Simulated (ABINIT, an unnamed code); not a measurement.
## NaCl (Fm-3m): bands and cutoff in G0W0 with ABINIT

What does each rung of G0W0 on NaCl (Fm-3m) cost, and what does it buy?

Program: ABINIT 10.8.3. Level of theory: PBE and many-body steps on it, plane waves. Results are calculated unless marked as measured.

The database entry behind the starting cell differs from later determinations by our own check (an axis about 0.4 % short against later determinations), so it need not match the best structure at ambient conditions.

## 1. Set-up

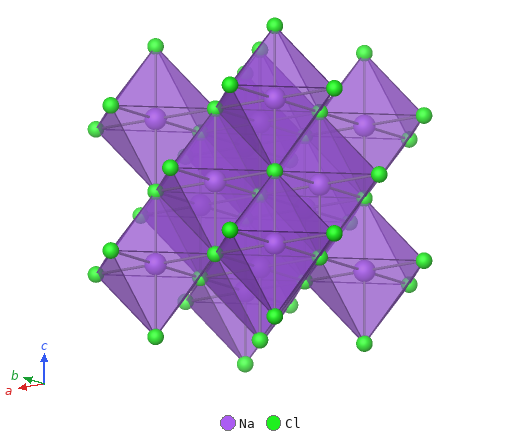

Start, viewed from a free direction; sodium purple, chlorine green. This picture shows the conventional cell, with its axes. Some periodic images of atoms are drawn too.

The cell and positions come from the Crystallography Open Database and are kept as given unless a step says otherwise.

## 2. Empty states on the mesh, 6×6×6 mesh, 592 bands

This step: ABINIT 10.8.3; DFT, PBE, plane waves, norm-conserving pseudopotentials.

The sums over transitions need many empty states on a uniform mesh; this step solves for them.

run.abi reads:

```
acell 3*1.0 Angstrom
rprim 
  0.000000000000 2.810000000000 2.810000000000
  2.810000000000 0.000000000000 2.810000000000
  2.810000000000 2.810000000000 0.000000000000
ntypat 2
znucl 11 17
natom 2
typat 1 2
xred 
  0.000000000000 0.000000000000 0.000000000000
  0.500000000000 0.500000000000 0.500000000000
pp_dirpath "pseudos"
pseudos "Na.upf, Cl.upf"
ecut 38
ngkpt 6 6 6
nshiftk 1
shiftk 0 0 0
kptopt 1
chksymbreak 0
irdden 1
istwfk *1
nband 592
prtvol 0
optdriver 6
gwr_task "HDIAGO"
paral_kgb 0
occopt 1
indata_prefix "in"
outdata_prefix "out"
tmpdata_prefix "tmp"
```

Launch:

```
> OMP_NUM_THREADS=1 mpirun -n 4 abinit run.abi > log
```

Output:

```text
.Version 10.8.3 of ABINIT. v10.8.2 released Aug 2026.

 Symmetries : space group Fm -3 m (#225); Bravais cF (face-center cubic)
[... echo of the input left out ...]
== DATASET  1 ==================================================================
-   mpi_nproc: 4, omp_nthreads: 1 (-1 if OMP is not activated)

--- !DatasetInfo
iteration_state: {dtset: 1, }
dimensions: {natom: 2, nkpt: 16, mband: 592, nsppol: 1, nspinor: 1, nspden: 1, mpw: 3383, }
cutoff_energies: {ecut:  38.0, pawecutdg:  -1.0, }
[...]
Direct band gap semiconductor
 Fundamental gap:     5.150 (eV)
   VBM:    -0.539 (eV) at k: [ 0.0000E+00,  0.0000E+00,  0.0000E+00]
   CBM:     4.611 (eV) at k: [ 0.0000E+00,  0.0000E+00,  0.0000E+00]
 Direct gap:         5.150 (eV) at k: [ 0.0000E+00,  0.0000E+00,  0.0000E+00]

== END DATASET(S) ==============================================================
================================================================================

 -outvars: echo values of variables after computation  --------
           etotal      0.0000000000E+00
            nband         592
             nkpt          16
          spgroup         225
 [... the other variables as echoed above ...]

 Calculation completed.
```

The job ended after 63 s (4 MPI ranks of Intel Xeon 6975P-C (Granite Rapids), shared host; peak memory 2.8 GiB).

Numbers from this step:

- gap: 5.150 eV
- k of the valence top: 0, 0, 0
- k of the conduction bottom: 0, 0, 0
- least direct gap: 5.150 eV
- k points computed: 16
- lowest point of the top converged band, above the valence top: 311.7801 eV

On this mesh the gap is 5.150 eV.

The density comes from a self-consistent run that is not shown.

## 3. Screening, 6×6×6 mesh, 80 bands, screening to 133.3 eV

The RPA dielectric matrix is built and inverted for each q.

This step: RPA screening on PBE, plane waves, norm-conserving pseudopotentials.

Changes to run.abi since step 2:

```diff
@@ -20,10 +20,11 @@
 chksymbreak 0
-irdden 1
 istwfk *1
-nband 592
-prtvol 0
-optdriver 6
-gwr_task "HDIAGO"
-paral_kgb 0
 occopt 1
+irdwfk 1
+optdriver 3
+nband 80
+ecuteps 4.9
+inclvkb 2
+awtr 1
+symchi 1
 indata_prefix "in"
```

Output:

```text
.Version 10.8.3 of ABINIT. v10.8.2 released Aug 2026.

 Symmetries : space group Fm -3 m (#225); Bravais cF (face-center cubic)
[... echo of the input left out ...]
== DATASET  1 ==================================================================
-   mpi_nproc: 4, omp_nthreads: 1 (-1 if OMP is not activated)

--- !DatasetInfo
iteration_state: {dtset: 1, }
dimensions: {natom: 2, nkpt: 16, mband: 80, nsppol: 1, nspinor: 1, nspden: 1, mpw: 3383, }
cutoff_energies: {ecut:  38.0, pawecutdg:  -1.0, }
electrons: {nelect:   1.60000000E+01, charge:   0.00000000E+00, occopt:   1.00000000E+00, tsmear:   1.00000000E-02, }

 SCREENING: Calculation of the susceptibility and dielectric matrices

 Based on a program developped by R.W. Godby, V. Olevano, G. Onida, and L. Reining.
 Incorporated in ABINIT by V. Olevano, G.-M. Rignanese, and M. Torrent.
.Using double precision arithmetic ; gwpc =  8

[... cell and pseudopotentials left out ...]
--------------------------------------------------------------------------------

 ==== K-mesh for the wavefunctions ====
 Number of points in the irreducible wedge :    16
[... list of points left out ...]
 Together with 48 symmetry operations and time-reversal symmetry
 yields   216 points in the full Brillouin Zone.

 ==== Q-mesh for the screening function ====
 Number of points in the irreducible wedge :    16
[... list of points left out ...]
 Together with 48 symmetry operations and time-reversal symmetry
 yields   216 points in the full Brillouin Zone.

 setmesh: FFT mesh size selected  =    30x   30x   30
          total number of points  =        27000

 vcoul_init : cutoff-mode = AUXILIARY_FUNCTION
 q-points for optical limit:   1
     1)      0.000010    0.000020    0.000030

- screening: taking advantage of time-reversal symmetry
- Maximum band index for partially occupied states nbvw = 8
- Remaining bands to be divided among processors   nbcw = 72
- Number of bands treated by each node ~18

 Number of electrons calculated from density =   16.0000; Expected =   16.0000
 average of density, n =  0.053429
 r_s =    1.6471
 omega_plasma =   22.2968 [eV]

 calculating chi0 at frequencies [eV] :
  1    0.000000E+00    0.000000E+00
  2    0.000000E+00    2.229681E+01

--------------------------------------------------------------------------------
  q-point number  1        q = ( 0.000000, 0.000000, 0.000000) [r.l.u.]
--------------------------------------------------------------------------------
[... chi0 elements left out ...]
 For q-point:  0.000010 0.000020 0.000030
  dielectric constant =   2.3481
  dielectric constant without local fields =   2.7609

  Average fulfillment of the sum rule on Im[epsilon] for q-point    1 :     56.11  [%]
[... wings left out ...]
  q-point number  2        q = ( 0.166667, 0.000000, 0.000000) [r.l.u.]
--------------------------------------------------------------------------------
[... chi0 elements left out ...]
  Average fulfillment of the sum rule on Im[epsilon] for q-point    2 :     67.80  [%]

 [... 14 further q-points ...]
```

Elapsed: 64 s, on 4 MPI ranks; peak memory 1.2 GiB; 4.2 min of CPU time.

This step gave:

```yaml
eps_infinity_with_local_fields_on_this_mesh_along_the_program_s_q_direction: 2.348
the_same_without_local_fields: 2.761
plasma_frequency: 22.30 eV
plane_waves_in_the_screening_matrix: 169
```

Local fields lower ε∞ by 15 %.

## 4. 80 bands, 133.3 eV

The self-energy is evaluated for the states that the input lists, and the levels follow from it, in one-shot runs by the linearised quasiparticle equation.

This step: G0W0 on PBE, plane waves, norm-conserving pseudopotentials.

Changes to run.abi since step 3:

```diff
@@ -23,8 +23,15 @@
 irdwfk 1
-optdriver 3
+optdriver 4
 nband 80
+gwcalctyp 0
+ecutsigx 38
+symsigma 1
+nkptgw 1
+kptgw 
+  0.0000000000 0.0000000000 0.0000000000
+bdgw 
+  6 12
 ecuteps 4.9
-inclvkb 2
-awtr 1
-symchi 1
+irdscr 1
+ppmodel 1
 indata_prefix "in"
```

Output:

```text
.Version 10.8.3 of ABINIT. v10.8.2 released Aug 2026.

 Symmetries : space group Fm -3 m (#225); Bravais cF (face-center cubic)
[... echo of the input left out ...]
== DATASET  1 ==================================================================
-   mpi_nproc: 4, omp_nthreads: 1 (-1 if OMP is not activated)

--- !DatasetInfo
iteration_state: {dtset: 1, }
dimensions: {natom: 2, nkpt: 16, mband: 80, nsppol: 1, nspinor: 1, nspden: 1, mpw: 3383, }
cutoff_energies: {ecut:  38.0, pawecutdg:  -1.0, }
electrons: {nelect:   1.60000000E+01, charge:   0.00000000E+00, occopt:   1.00000000E+00, tsmear:   1.00000000E-02, }

 SIGMA: Calculation of the GW corrections

 Based on a program developped by R.W. Godby, V. Olevano, G. Onida, and L. Reining.
 Incorporated in ABINIT by V. Olevano, G.-M. Rignanese, and M. Torrent.
.Using double precision arithmetic ; gwpc =  8

[... cell and pseudopotentials left out ...]
--------------------------------------------------------------------------------

 ==== K-mesh for the wavefunctions ====
 Number of points in the irreducible wedge :    16
[... list of points left out ...]
 Together with 48 symmetry operations and time-reversal symmetry
 yields   216 points in the full Brillouin Zone.

 ==== Q-mesh for screening function ====
 Number of points in the irreducible wedge :    16
[... list of points left out ...]
 Together with 48 symmetry operations and time-reversal symmetry
 yields   216 points in the full Brillouin Zone.

 vcoul_init : cutoff-mode = AUXILIARY_FUNCTION
 q-points for optical limit:   1
     1)      0.000010    0.000020    0.000030
 setmesh: FFT mesh size selected  =    45x   45x   45
          total number of points  =        91125

 Number of electrons calculated from density =   16.0000; Expected =   16.0000
 average of density, n =  0.053429
 r_s =    1.6471
 omega_plasma =   22.2968 [eV]

 === KS Band Gaps ===
  >>>> For spin  1
   Minimum direct gap =   5.1497 [eV], located at k-point      :   0.0000  0.0000  0.0000
   Fundamental gap    =   5.1497 [eV], Top of valence bands at :   0.0000  0.0000  0.0000
                                       Bottom of conduction at :   0.0000  0.0000  0.0000
 SIGMA fundamental parameters:
 PLASMON POLE MODEL  1
 number of plane-waves for SigmaX                 3383
 number of plane-waves for SigmaC and W            169
 number of plane-waves for wavefunctions          3383
 number of bands                                    80
 number of independent spin polarizations            1
 number of spinorial components                      1
 number of k-points in IBZ                          16
 number of q-points in IBZ                          16
 number of symmetry operations                      48
 number of k-points in BZ                          216
 number of q-points in BZ                          216
 number of frequencies for dSigma/dE                 9
 frequency step for dSigma/dE [eV]                0.25
 number of omega for Sigma on real axis              0
 max omega for Sigma on real axis  [eV]           0.00
 zcut for avoiding poles [eV]                     0.10

 EPSILON^-1 parameters (SCR file):
 dimension of the eps^-1 matrix on file            169
 dimension of the eps^-1 matrix used               169
 number of plane-waves for wavefunctions          3383
 number of bands                                    80
 number of q-points in IBZ                          16
 number of frequencies                               2
 number of real frequencies                          1
 number of imag frequencies                          1

 matrix elements of self-energy operator (all in [eV])

 Perturbative Calculation

--- !SelfEnergy_ee
iteration_state: {dtset: 1, }
kpoint     : [   0.000,    0.000,    0.000, ]
spin       : 1
KS_gap     :    5.150
QP_gap     :    7.997
Delta_QP_KS:    2.848
data: !SigmaeeData |
     Band     E0 <VxcDFT>   SigX SigC(E0)      Z dSigC/dE  Sig(E)    E-E0       E
        6  -0.539 -14.493 -18.976   2.040   0.811  -0.233 -16.475  -1.982  -2.521
        7  -0.539 -14.493 -18.976   2.040   0.811  -0.233 -16.475  -1.982  -2.521
        8  -0.539 -14.493 -18.976   2.040   0.811  -0.233 -16.475  -1.982  -2.521
        9   4.611  -8.179  -4.218  -2.960   0.865  -0.156  -7.313   0.866   5.477
       10  10.523  -8.377  -3.612  -3.183   0.858  -0.165  -7.020   1.357  11.881
       11  10.523  -8.377  -3.612  -3.183   0.858  -0.165  -7.020   1.357  11.881
       12  10.523  -8.377  -3.612  -3.183   0.858  -0.165  -7.020   1.357  11.881

== END DATASET(S) ==============================================================
================================================================================

 -outvars: echo values of variables after computation  --------
           etotal      0.0000000000E+00
            nband          80
             nkpt          16
          spgroup         225
 [... the other variables as echoed above ...]

 Calculation completed.
```

It took 4.6 s on 4 MPI ranks; peak memory 0.84 GiB.

Numbers from this step:

* G0W0 gap on the points computed: 7.998 eV
* starting gap on the mesh: 5.150 eV
* k of the valence top: 0, 0, 0
* k of the conduction bottom: 0, 0, 0
* Z at the valence top: 0.811
* Z at the conduction bottom: 0.865
* least direct G0W0 gap on the computed points: 7.998 eV

The gap on the mesh goes from 5.15 eV to 8.00 eV, a correction of +2.85 eV.

## 5. Screening, 6×6×6 mesh, 243 bands, screening to 247.6 eV

This step: RPA screening on PBE, plane waves, norm-conserving pseudopotentials.

Changes to run.abi since step 4:

```diff
@@ -23,15 +23,8 @@
 irdwfk 1
-optdriver 4
-nband 80
-gwcalctyp 0
-ecutsigx 38
-symsigma 1
-nkptgw 1
-kptgw 
-  0.0000000000 0.0000000000 0.0000000000
-bdgw 
-  6 12
-ecuteps 4.9
-irdscr 1
-ppmodel 1
+optdriver 3
+nband 243
+ecuteps 9.1
+inclvkb 2
+awtr 1
+symchi 1
 indata_prefix "in"
```

Output:

```text
.Version 10.8.3 of ABINIT. v10.8.2 released Aug 2026.

 Symmetries : space group Fm -3 m (#225); Bravais cF (face-center cubic)
[... echo of the input left out ...]
== DATASET  1 ==================================================================
-   mpi_nproc: 4, omp_nthreads: 1 (-1 if OMP is not activated)

--- !DatasetInfo
iteration_state: {dtset: 1, }
dimensions: {natom: 2, nkpt: 16, mband: 243, nsppol: 1, nspinor: 1, nspden: 1, mpw: 3383, }
cutoff_energies: {ecut:  38.0, pawecutdg:  -1.0, }
electrons: {nelect:   1.60000000E+01, charge:   0.00000000E+00, occopt:   1.00000000E+00, tsmear:   1.00000000E-02, }

 SCREENING: Calculation of the susceptibility and dielectric matrices

 Based on a program developped by R.W. Godby, V. Olevano, G. Onida, and L. Reining.
 Incorporated in ABINIT by V. Olevano, G.-M. Rignanese, and M. Torrent.
.Using double precision arithmetic ; gwpc =  8

[... cell and pseudopotentials left out ...]
--------------------------------------------------------------------------------

 ==== K-mesh for the wavefunctions ====
 Number of points in the irreducible wedge :    16
[... list of points left out ...]
 Together with 48 symmetry operations and time-reversal symmetry
 yields   216 points in the full Brillouin Zone.

 ==== Q-mesh for the screening function ====
 Number of points in the irreducible wedge :    16
[... list of points left out ...]
 Together with 48 symmetry operations and time-reversal symmetry
 yields   216 points in the full Brillouin Zone.

 setmesh: FFT mesh size selected  =    32x   32x   32
          total number of points  =        32768

 vcoul_init : cutoff-mode = AUXILIARY_FUNCTION
 q-points for optical limit:   1
     1)      0.000010    0.000020    0.000030

- screening: taking advantage of time-reversal symmetry
- Maximum band index for partially occupied states nbvw = 8
- Remaining bands to be divided among processors   nbcw = 235
- Number of bands treated by each node ~58

 Number of electrons calculated from density =   16.0000; Expected =   16.0000
 average of density, n =  0.053429
 r_s =    1.6471
 omega_plasma =   22.2968 [eV]

 calculating chi0 at frequencies [eV] :
  1    0.000000E+00    0.000000E+00
  2    0.000000E+00    2.229681E+01

--------------------------------------------------------------------------------
  q-point number  1        q = ( 0.000000, 0.000000, 0.000000) [r.l.u.]
--------------------------------------------------------------------------------
[... chi0 elements left out ...]
 For q-point:  0.000010 0.000020 0.000030
  dielectric constant =   2.3520
  dielectric constant without local fields =   2.7669

  Average fulfillment of the sum rule on Im[epsilon] for q-point    1 :     81.86  [%]
[... wings left out ...]
  q-point number  2        q = ( 0.166667, 0.000000, 0.000000) [r.l.u.]
--------------------------------------------------------------------------------
[... chi0 elements left out ...]
  Average fulfillment of the sum rule on Im[epsilon] for q-point    2 :     88.37  [%]

 [... 14 further q-points ...]
```

The job ended after 5 min (4 MPI ranks; peak memory 3 GiB; 20 min of CPU time).

Numbers from this step:

| Item | Value |
| --- | --- |
| ε∞ with local fields, on this mesh, along the program's q direction | 2.352 |
| the same without local fields | 2.767 |
| plasma frequency | 22.30 eV |
| plane waves in the screening matrix | 387 |

[end of part 1 of 2]

[Paths, hosts, dates, memory and timing lines, banners, echoed tables and standing remarks are left out of the program output.]

[Logs are printed without paths, hosts, clocks, repeated set-up lines and the standing remarks that a program may print on its own settings, such as how far it seeks lower states.]

[Runs of the session that timed out or met a known fault of the program may be left out.]

[Hosts, paths, dates, database ids (printed as entryN), source tags and the programs' standing remarks are cut or masked in the printed files.]

[G0W0 gaps are taken among the corrected bands and points alone; a level outside them can change the order at an edge.]

[Where the unnamed code stands beside ABINIT at settings called matched, ABINIT's density can come from a denser mesh and the files from another edition; pairs whose starting gaps differed by over 0.03 eV were left out, so agreement reads better than it is.]
